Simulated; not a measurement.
# Magnetic order in a calculation of EuPt₂

EuPt₂ in the cubic space group Fd3̄m. Collinear spins, PBEsol+U. Red arrows stand for moments up, blue ones for moments down; the arrows' direction in space is only a way to draw them. Other atoms are drawn small. Thin lines mark a cell that repeats in the calculation.

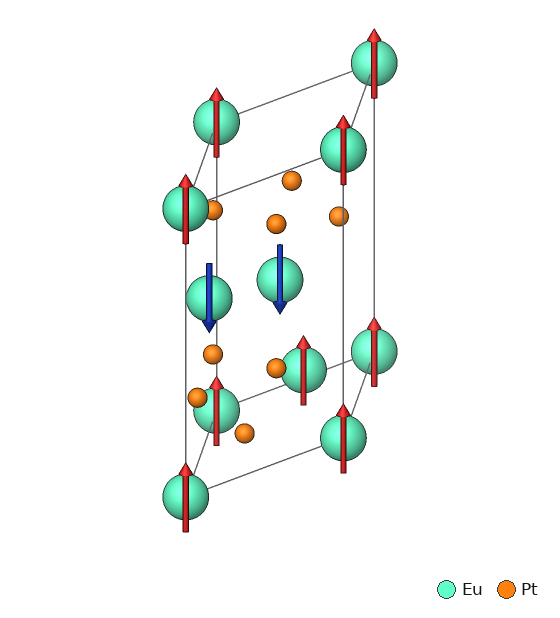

The Eu atoms carry 6.82 μB each, as the program attributes them to the atoms. Counted once each, as many moments point up as down, so the order is antiferromagnetic; the picture shows some atoms more than once. Seen from any one Eu atom, of the 4 Eu at 3.35 Å, 3 are parallel and 1 antiparallel; of the 12 Eu at 5.47 Å, 6 are parallel and 6 antiparallel; of the 12 Eu at 6.41 Å, 3 are parallel and 9 antiparallel. Whether this order is the lowest in energy takes runs of other orders to tell.

The run (SCF, PBEsol+U, spin-polarised, EuPt2, 12 atoms, k-mesh 10×10×5, cutoff 420 eV) took 2.9 min on 4 threads of Arm Neoverse V2, shared host.
